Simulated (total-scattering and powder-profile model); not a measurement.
# What X-rays and neutrons weigh differently in Bi₂O₃

Bi₂O₃, tetragonal, space group P4̄m2 (No. 115); a = 3.913 Å and c = 5.843 Å (computed by DFT). Both functions were computed from this structure, cut at Q = 27 Å⁻¹.

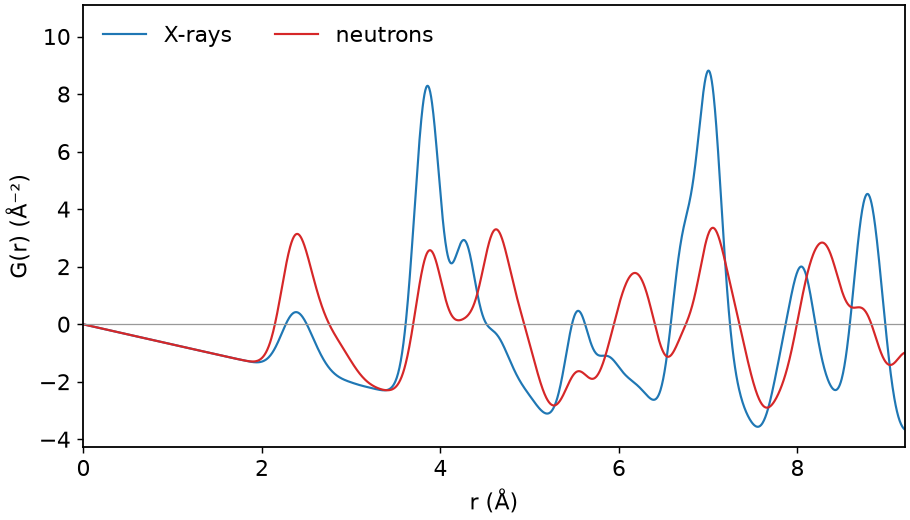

Every pair of atoms contributes at the same distance to both curves, but not with the same weight, since it counts by the product of what both atoms scatter. Bi–Bi pairs, nearest at 3.80 Å, have a weight of 4.77 with X-rays and 1.53 with neutrons (1 would be a pair of average scatterers). X-rays weigh atoms by their electrons (Bi 83 and O 8), neutrons by nuclear scattering lengths (Bi 8.5 fm and O 5.8 fm). The run says nothing on whether this crystal structure is the stable one.
